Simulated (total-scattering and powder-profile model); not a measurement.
# Peak widths in the powder pattern of TiAl₂Cl₈: size and strain

TiAl₂Cl₈ (space group C2/c, No. 15), with a = 17.131 Å, b = 7.708 Å, c = 11.772 Å and β = 130.8°. The lines were simulated for Mo Kα₁ and Kα₂ radiation with everything equal but the crystallites: large ones, ones of 100 nm and 8 nm, and ones with a microstrain of 0.4 %. The left panel shows the shape that the simulation gives one line, without its neighbours; the right one shows the widths of all lines. All widths are those of the Kα₁ line alone; the Kα₂ line beside it widens the peak that is measured.

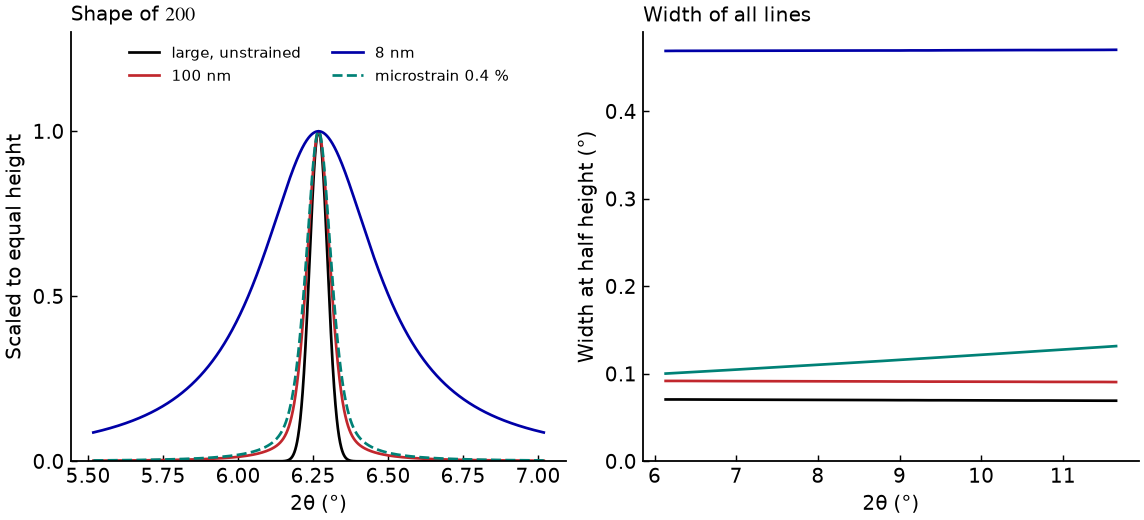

(200) at 6.3° is 0.071° wide for large, unstrained crystallites, which is the instrument's share, and 0.469° for crystallites of 8 nm. Scherrer's formula D = 0.9λ/(β cos θ), with the difference of 0.399° as β, gives 9.2 nm against the 8 nm put in; the two widths don't simply add, since the instrument's part is Gaussian and that of the size Lorentzian. Microstrain, a spread of the lattice constants, broadens lines by 4ε tan θ and so acts most at high angles (0.100° to 0.132° wide over this range at 0.4 %), while the size broadens them by 1/cos θ, nearly evenly at low angles. That difference tells the two apart.
